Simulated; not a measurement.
**ZnSe: further runs on the relaxed cell**

This session takes ZnSe and sets out to see how the gap depends on the functional.

Program: the unnamed code. Level of theory: DFT PBE, scalar-relativistic, plane waves, PAW. These are calculated values, not measurements.

2 further runs of the same task are left out: 2 set aside as unsound or not needed.

**Measured values to compare with.**

From “Alloy Disordering Effects on the Thermal Conductivity and Energy Gap Temperature Dependence of Cd1−xZnxSe Ternary Crystals Grown by the Bridgman Method”, 2023, pmc:10253836, for a bulk crystal of ZnSe at 300 K: band gap 2.695 ± 0.003 eV (an exciton energy, a little under the gap).

The results are compared with them further down.

## Step 1: The starting structure

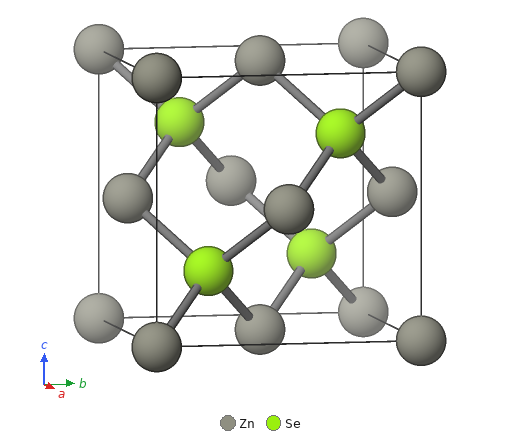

The starting structure, seen slightly off an axis (zinc grey, selenium green). Atoms on the faces are drawn again on the opposite ones. The cell drawn here is the conventional one.

Coordinates:

```xyz
2
Lattice="0.0000 2.8659 2.8659 2.8659 0.0000 2.8659 2.8659 2.8659 0.0000" Properties=species:S:1:pos:R:3 pbc="T T T"
Zn    0.0000    0.0000    0.0000
Se    1.4330    1.4330    1.4330
```

It is the result of an earlier relaxation at this level (volume 23.54 Å³/atom; gap on the mesh: 1.15 eV).

## Step 2: The same geometry with HSE06

Contents of input.yaml:

```yaml
crystal:
  lattice:
    - [0.0, 2.8659201436, 2.8659201436]
    - [2.8659201436, 0.0, 2.8659201436]
    - [2.8659201436, 2.8659201436, 0.0]
  atoms:
    - { symbol: Zn, position: [0.0, 0.0, 0.0] }
    - { symbol: Se, position: [0.25, 0.25, 0.25] }
basis:
  ecutwfc: 420
kpoints:
  mp_grid: { grid: [6, 6, 6] }
  band_path:
    path:
      - [[0.0, 0.0, 0.0], [-0.5, -0.5, 0.0], [-0.375, -0.375, 0.25]]
      - [[-0.375, 0.0, 0.375], [0.0, 0.0, 0.0], [0.0, 0.0, 0.5], [-0.5, -0.25, 0.25], [-0.5, -0.5, 0.0]]
    npoints: 4
hamiltonian:
  xc: hse06
scf:
  occupations: { method: gaussian, width: 0.02 }
output:
  forces: true
  stress: true
  eigenvalues: true
  populations: true
  dos: { projected: true, de: 0.02 }
  bader: false
```

On the command line:

```sh
$ dft run input.yaml --threads 2 --pin off --max-ram 5120MiB --backend cpu --events-out ev --progress --plain --runs-dir out
```

Output:

```text
Warning: output.stress: scf.convergence.dr2_threshold = 1e-7 eV (the SCF's general default) is looser than the 2e-10 eV advised for a printed stress (1e-10 eV for each atom of the cell: 2). What an SCF threshold leaves in a stress goes as its square root, and in the free energy as the threshold itself, and one threshold admits the most on a small cell: of the crystals measured, under no hybrid functional and no lock of the moments, on runs that ended without the residual-converged pass, on stresses that held no estimate of that error, the worst erred by over 100 MPa in a component at 1e-7 eV an atom and by under 5 at 1e-10. Set scf.convergence.dr2_threshold to 2e-10 eV or tighter. The threshold is an SCF's pass mark: one that does not reach it within its budget of iterations ends unconverged, or closes short of it on a stop that the run arms, and scf.convergence.dr2_threshold's page says what that costs each kind of run
Warning: output.stress: scf.exx.energy_threshold = 1e-6 eV is looser than the 2e-8 eV advised for a stress under a hybrid functional (1e-8 eV for each atom of the cell: 2). Every SCF of the exchange loop can meet its threshold on dr2 while the loop round them stops early: no threshold on dr2 bounds what that leaves in the stress. Set scf.exx.energy_threshold to 2e-8 eV or tighter. The threshold is the loop's pass mark: a loop that does not reach it within its budget of cycles ends unconverged, and scf.exx.energy_threshold's page has the law
Warning: RAYON_NUM_THREADS=2 ignored (pool sized by the plan → 2); use --threads N
Engine: dft, x86_64-unknown-linux-gnu
Pseudopotentials: kind: paw
Pseudopotential: Zn, paw, valence charge 12, recommended cutoff 420 eV (normal), Zn.paw
Pseudopotential: Se, paw, valence charge 16, recommended cutoff 420 eV (normal), Se.paw
Functional definition: HSE06
  parameter a = 0.25
  parameter omega = 0.11/bohr
  exchange = pbe_x - a*pbe_x_sr(omega) + a*exact_x_sr(omega)
  correlation = pbe_c
Crystal: 2 atoms, lattice volume = 47.078 Å³
Basis set: ecut = 420 eV, 941 PW (Γ), exchange–correlation on 60×60×60 points (8 copies of the dense FFT grid, shifted against one another)
Bands: 18, of which v1, the nominal top of the filled ones, is band 14 counted from 1 (13 counted from 0)
Symmetry: 24 space group operations
Space group: F-43m (ITA 216), of the structure as read, at distance tolerance 3.6e-5 Å
k-points: 16 of 216 (time reversal used)
Non-local potential: Zn, projectors of the file, l = 0: 2, l = 1: 2, l = 2: 3, l = 3: 1
Non-local potential: Se, projectors of the file, l = 0: 2, l = 1: 2, l = 2: 3, l = 3: 1
PAW form: soft (Blöchl's): semilocal exchange-correlation on the pseudo side does not see the compensation charge
PAW frozen core: Zn, regenerated for the run's functional, and the local potential with it (the file was generated under x = pbe(κ = 0.804, μ = 0.2195149727645171), c = pbe(β = 0.06672455060314922))
PAW frozen core: Se, regenerated for the run's functional, and the local potential with it (the file was generated under x = pbe(κ = 0.804, μ = 0.2195149727645171), c = pbe(β = 0.06672455060314922))
PAW one-centre angular grid: Zn, 590 points (default); XC on 64 Gauss nodes
PAW one-centre angular grid: Se, 590 points (default); XC on 64 Gauss nodes
Initial density: superposition of atomic densities (neutral atoms: chi_scale 0, normalization atom), corrected by the library's trained network
Initial wavefunctions: pseudopotential atomic-orbital guess
Functional: x = pbe(κ = 0.804, μ = 0.2195149727645171), c = pbe(β = 0.06672455060314922), warm-up for x = pbe(κ = 0.804, μ = 0.2195149727645171) + 0.25 (exact − pbe) at short range (hse, ω = 0.20786987370883472 Å⁻¹), c = pbe(β = 0.06672455060314922); HSE06 as pw.x's `hse` composes it (authors' and Libxc's form: `xc: wpbeh`)
SCF iter   1: F=—  HF=-8789.533634 eV  |F-HF|=—  |Δ(HF+E_count)|=         —  Δρ=1.66e-3  dr2=1.36e-3  ethr=1.77e-3  ⟨swp⟩=8.1  Hψ=1280  notcnv=0
preconditioner: auto → none  [insulator: Δε(μ)=1.152 eV  Ē_g=11.789 eV  σ=0.020 eV  W_gap=1.00  n_scr=14 (ndim 8)  ℏωp=23.0 eV  f_vac=0.132  D(μ)=0.00/eV (n_scr^D=0)]
SCF iter   2: F=—  HF=-8789.533348 eV  |F-HF|=—  |Δ(HF+E_count)|=   2.86e-4  Δρ=1.31e-3  dr2=5.79e-4  ethr=4.86e-6  ⟨swp⟩=4.6  Hψ=1011  notcnv=0  defer=1
iter 3 solved again at ethr=2.56e-8 eV; its pass at ethr=2.07e-6 eV (dr2=7.17e-6 eV) is discarded
SCF iter   3: F=-8789.533121 eV  HF=-8789.533101 eV  |F-HF|=1.94e-5  |Δ(HF+E_count)|=   2.47e-4  Δρ=1.60e-4  dr2=7.14e-6  ethr=2.56e-8  ⟨swp⟩=3.1  Hψ=1331  notcnv=0
SCF 1 stopped early in 3 iterations: F = -8789.533121 eV  dr2 = 7.14e-6
Initial density: handed on by an earlier stage of this run
Initial wavefunctions: those handed on with the density
Functional: x = pbe(κ = 0.804, μ = 0.2195149727645171) + 0.25 (exact − pbe) at short range (hse, ω = 0.20786987370883472 Å⁻¹), c = pbe(β = 0.06672455060314922); HSE06 as pw.x's `hse` composes it (authors' and Libxc's form: `xc: wpbeh`)
Exchange kernel: α = 0.2500, screened, ω = 0.2079 Å⁻¹, Wigner–Seitz truncation, v(0) = 1046.6867 eV·Å³, q-mesh 6×6×6, nearest image of the exchange supercell L = 24.32 Å, pair-density grid 15×15×15, without the augmentation charges, whose exchange is taken in its separable form by FFT convolution over the k-point mesh (sized by the pseudopotential files, 24×24×24 at the most), smooth part of the exact exchange by density-matrix convolution
Frozen-core exchange: fock
SCF iter   1: F=—  HF=-8791.202039 eV  |F-HF|=—  |Δ(HF+E_count)|=         —  Δρ=1.99e-2  dr2=9.42e-2  ethr=2.55e-7  ⟨swp⟩=6.8  Hψ=1508  notcnv=0
preconditioner: auto → none  [insulator: Δε(μ)=2.206 eV  Ē_g=14.289 eV  σ=0.020 eV  W_gap=1.00  n_scr=14 (ndim 8)  ℏωp=23.0 eV  f_vac=0.130  D(μ)=0.00/eV (n_scr^D=0)]
SCF iter   2: F=—  HF=-8791.171067 eV  |F-HF|=—  |Δ(HF+E_count)|=   3.10e-2  Δρ=2.72e-3  dr2=5.28e-3  ethr=2.55e-7  ⟨swp⟩=5.0  Hψ=1213  notcnv=0
SCF iter   3: F=—  HF=-8791.176450 eV  |F-HF|=—  |Δ(HF+E_count)|=   5.38e-3  Δρ=4.34e-3  dr2=4.09e-3  ethr=2.55e-7  ⟨swp⟩=5.0  Hψ=1167  notcnv=0
SCF iter   4: F=—  HF=-8791.176070 eV  |F-HF|=—  |Δ(HF+E_count)|=   3.79e-4  Δρ=1.75e-3  dr2=6.47e-4  ethr=2.55e-7  ⟨swp⟩=4.0  Hψ=856  notcnv=0
SCF iter   5: F=—  HF=-8791.177023 eV  |F-HF|=—  |Δ(HF+E_count)|=   9.53e-4  Δρ=7.62e-4  dr2=1.40e-4  ethr=2.55e-7  ⟨swp⟩=4.0  Hψ=756  notcnv=0
SCF iter   6: F=-8791.176947 eV  HF=-8791.176947 eV  |F-HF|=3.86e-7  |Δ(HF+E_count)|=   7.56e-5  Δρ=1.86e-5  dr2=6.33e-6  ethr=2.55e-7  ⟨swp⟩=4.0  Hψ=731  notcnv=0
SCF 2 stopped early in 6 iterations: F = -8791.176947 eV  dr2 = 6.33e-6
hybrid outer 1: dexx = +1.260e-2 eV, tail = 7.86e-5 eV
Exchange kernel: α = 0.2500, screened, ω = 0.2079 Å⁻¹, Wigner–Seitz truncation, v(0) = 1046.6867 eV·Å³, q-mesh 6×6×6, nearest image of the exchange supercell L = 24.32 Å, pair-density grid 15×15×15, without the augmentation charges, whose exchange is taken in its separable form by FFT convolution over the k-point mesh (sized by the pseudopotential files, 24×24×24 at the most), smooth part of the exact exchange by density-matrix convolution
Frozen-core exchange: fock
SCF iter   1: F=—  HF=-8791.176590 eV  |F-HF|=—  |Δ(HF+E_count)|=         —  Δρ=9.93e-5  dr2=2.70e-6  ethr=1.40e-6  ⟨swp⟩=3.8  Hψ=644  notcnv=0
preconditioner: auto → none  [insulator: Δε(μ)=2.263 eV  Ē_g=14.018 eV  σ=0.020 eV  W_gap=1.00  n_scr=14 (ndim 8)  ℏωp=23.0 eV  f_vac=0.134  D(μ)=0.00/eV (n_scr^D=0)]
SCF iter   2: F=—  HF=-8791.176590 eV  |F-HF|=—  |Δ(HF+E_count)|=   2.76e-7  Δρ=3.21e-5  dr2=3.35e-7  ethr=8.90e-9  ⟨swp⟩=4.0  Hψ=897  notcnv=0
SCF iter   3: F=—  HF=-8791.176591 eV  |F-HF|=—  |Δ(HF+E_count)|=   8.79e-7  Δρ=2.37e-5  dr2=1.47e-7  ethr=6.48e-10  ⟨swp⟩=4.0  Hψ=799  notcnv=0
SCF iter   4: F=—  HF=-8791.176591 eV  |F-HF|=—  |Δ(HF+E_count)|=   3.14e-8  Δρ=8.18e-6  dr2=1.57e-8  ethr=4.64e-10  ⟨swp⟩=2.7  Hψ=533  notcnv=0
SCF iter   5: F=-8791.176591 eV  HF=-8791.176591 eV  |F-HF|=1.25e-9  |Δ(HF+E_count)|=  9.84e-10  Δρ=2.63e-6  dr2=3.63e-9  ethr=4.86e-11  ⟨swp⟩=3.1  Hψ=695  notcnv=0
SCF 3 converged in 5 iterations: F = -8791.176591 eV  dr2 = 3.63e-9
  Residual-converged pass: ⟨swp⟩=3.2  Hψ=663  notcnv=0  max |occ|·‖R‖ = 2.3e-6 eV (tolerance 2.4e-6 eV)  dr2=3.64e-9  dr2_onsite=7.59e-10  max |Δocc| = 0.0e0
hybrid outer 2: dexx = +9.685e-7 eV, tail = 4.35e-8 eV, Δε = 3.53e-3 eV (about 1.30e-4 eV left of the loop's levels)
NSCF: frozen V_eff on 26 k-points
hybrid SCF converged: 2 outer / 11 inner (+3 warm-up), last move |dexx| = 9.69e-7 eV, tail = 4.35e-8 eV
Stability not checked: this state was not tested for a lower state beside it, because the functional holds exact exchange (a hybrid, or Hartree-Fock), whose exchange loop this test does not read (fock_operator; see scf.lower_state_search)
Free energy (F): -8791.176591 eV
Frozen-core exchange: fock
Harris-Foulkes:  -8791.176591 eV  (|F-HF|=1.25e-9)
Internal energy: -8791.176591 eV  (E = F + TS)
E sigma→0 (E₀):  -8791.176591 eV
Fermi energy:    6.819533 eV
--- Per-component energies (eV) ---
  E_band       = -465.081419
  E_kinetic    = 248.195833
  E_local      = -4452.006430  (includes V_loc(G=0)·N_el)
  E_nonlocal   = 22.699208
  E_hartree    = 2064.949769
  E_xc         = -191.951734
  E_vxc        = -119.562060  (∫ρ·V_xc dr)
  E_exx        = -110.090044  (= α·E_x^exact, valence–valence)
  E_paw        = -3682.094386  (= ΣΔE_a)
  E_vpaw       = -74.124400  (= ΣTr[D̂ρ^β])
  E_aug_tail   = -0.000941  (compensation charges beyond the density's cutoff)
  E_ewald      = -2690.447552
  E_core_change = -0.430313  (= ΣΔE_core)
  E_smearing   = -0.000000  (= −TS)
  E_closure    = -0.000000  (closes the sum)
  Σ components = -8791.176591   (vs F -8791.176591, Δ=1.82e-12)
--- Forces (eV/Å), atoms counted from 1 ---
  atom   1  Zn     0.00000000    -0.00000000    -0.00000000
  atom   2  Se    -0.00000000     0.00000000     0.00000000
  max |Σ_I F_I| component: 1.43e-16 eV/Å
--- Stress (GPa, compression-positive) ---
       -0.961199       0.000000      -0.000000
        0.000000      -0.961199       0.000000
       -0.000000       0.000000      -0.961199
  P = ⅓ Tr σ = -0.9612 GPa (-9.612 kbar)
--- Band table (eV; the first three rows and the last of 16) ---
  k-point 0: bands = ["-44.6320", "-44.6320", "-44.6320", "-44.6274", "-44.6274", "-8.4495", "-2.4648", "-2.4648", "-2.4648", "-2.1665", "-2.1665", "5.6876", "5.6876", "5.6876", "7.9513", "12.6368", "12.6368", "12.6368"]
  k-point 1: bands = ["-44.6319", "-44.6319", "-44.6319", "-44.6273", "-44.6273", "-8.2698", "-2.4430", "-2.4430", "-2.4235", "-2.1679", "-2.1679", "3.7924", "5.4397", "5.4397", "9.2075", "12.6384", "13.0475", "13.0475"]
  k-point 2: bands = ["-44.6319", "-44.6319", "-44.6319", "-44.6273", "-44.6273", "-7.8711", "-2.4058", "-2.4058", "-2.2329", "-2.1626", "-2.1626", "1.4751", "5.0130", "5.0130", "9.4085", "13.2977", "13.2977", "14.3294"]
  k-point 15: bands = ["-44.6319", "-44.6318", "-44.6318", "-44.6273", "-44.6272", "-7.3760", "-2.3370", "-2.3018", "-2.2261", "-2.1527", "-1.8770", "0.8785", "3.0031", "3.1694", "11.1066", "11.5877", "15.1112", "15.4127"]
--- Löwdin populations: 2 sites ---
  site symbol       q [e]
     0     Zn     10.7263
     1     Se     17.0929
  spilling = 0.006458 (of n_electrons = 28.000000)
```

Wall time 4 min (2 threads of Intel Xeon Platinum 8375C at 2.90GHz (Ice Lake), shared host); peak memory 1.6 GiB.

Per atom:

```csv
atom,Löwdin electrons
Zn1,10.73
Se2,17.09
```

The Löwdin counts miss 0.18 of the 28 electrons, which the atomic orbitals do not span, so they are no charges.

bands.tsv at the labelled points (eV, zero at the valence-band top; the bands nearest the gap):

```
point  band 11  band 12  band 13  band 14  band 15  band 16  band 17  band 18
    Γ    -7.85     0.00     0.00     0.00     2.26     6.95     6.95     6.95
    X    -7.64    -4.97    -2.19    -2.19     3.92     4.49    11.89    12.57
    U    -7.57    -4.81    -3.13    -1.79     4.58     6.67    10.14    10.49
    K    -7.57    -4.81    -3.13    -1.79     4.58     6.67    10.14    10.49
    Γ    -7.85     0.00     0.00     0.00     2.26     6.95     6.95     6.95
    L    -7.68    -5.31    -0.86    -0.86     3.58     7.49     7.49     9.62
    W    -7.54    -4.74    -2.85    -2.62     6.42     6.72     8.12     8.75
    X    -7.64    -4.97    -2.19    -2.19     3.92     4.49    11.89    12.57
```

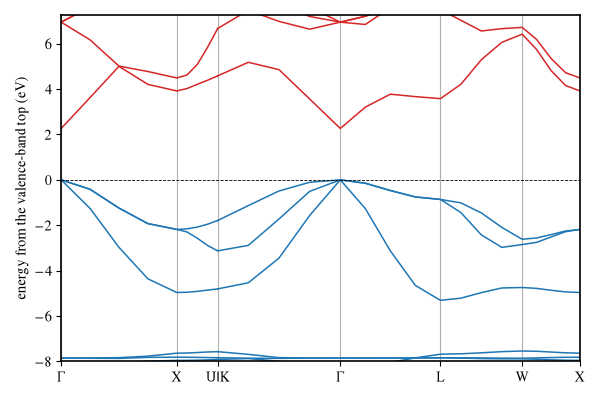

Bands along the path; filled bands blue, empty bands red. Deeper bands lie below the window drawn.

States per cell in windows of 1 eV, from dos.tsv and pdos.tsv (zero at the valence-band top):

```csv
from,to,total,Zn 4s,Zn 3d,Se 4p
-8,-7,5.93,0.02,5.81,0.05
-7,-6,0.00,0.00,0.00,0.00
-6,-5,0.05,0.01,0.00,0.03
-5,-4,1.46,0.40,0.04,0.96
-4,-3,0.34,0.06,0.02,0.23
-3,-2,1.46,0.04,0.05,1.31
-2,-1,1.98,0.02,0.06,1.82
-1,0,0.71,0.00,0.03,0.66
0,1,0.00,0.00,0.00,0.00
1,2,0.00,0.00,0.00,0.00
2,3,0.00,0.00,0.00,0.00
3,4,0.11,0.06,0.00,0.02
4,5,1.14,0.43,0.00,0.20
5,6,1.17,0.37,0.00,0.22
```

The solved bands begin to run out at 6.9 eV, so nothing above is shown.

Below -8 eV lie 16 or so more states.

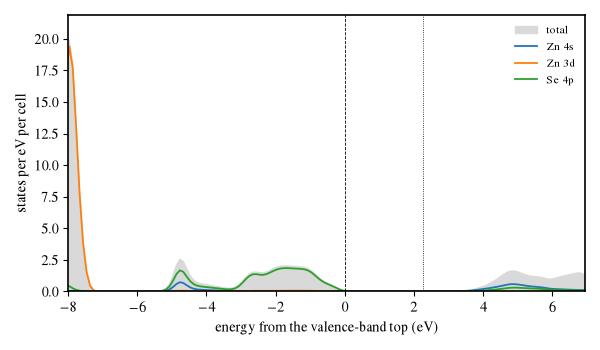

Total and projected density of states, smoothed over about 0.40 eV. The dotted line marks the lowest empty level found on the path.

[end of part 1 of 2]
